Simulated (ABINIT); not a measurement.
# Electron bands of MgO

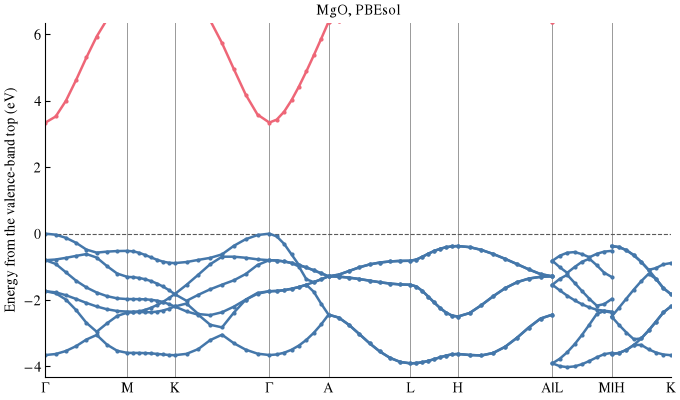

MgO, hexagonal, space group P6₃/mmc (No. 194), a = 3.486 Å and c = 4.178 Å. The plot shows bands calculated in ABINIT with the PBEsol functional (a plane-wave cutoff of 1034 eV). Dots are the computed points. Zero is the top of the valence band.

Both band edges lie at Γ on this path. The smallest gap on the path, 3.34 eV, is a vertical one to within 0.01 eV. The top valence bands (6 of them) reach down to −4.0 eV. Gaps from PBEsol tend to fall short of measured ones, often by a third or more. MgO normally takes another structure (Fm3̄m).

| point | highest filled (eV) | lowest empty (eV) | difference (eV) |
| --- | --- | --- | --- |
| Γ | 0.00 | 3.34 | 3.34 |
| M | −0.52 | 6.87 | 7.39 |
| K | −0.89 | 7.17 | 8.06 |
| A | −1.28 | 6.38 | 7.66 |
| L | −0.82 | 7.20 | 8.02 |
| H | −0.37 | 8.03 | 8.40 |

Some of these levels lie outside the frame of the plot.

Wall times in the study that this comes from, which may hold more runs than are used here (ABINIT, PBEsol, MgO, 4 atoms, cutoff 38 Ha), all on 8 MPI ranks of Arm Neoverse V2, shared host:

| run | k-mesh | wall time |
| --- | --- | --- |
| SCF | 6×6×6 | 11 s |
| bands | – | 11 s |

Each time is that of one step. Some steps read the files of earlier runs, which need not all be listed here.
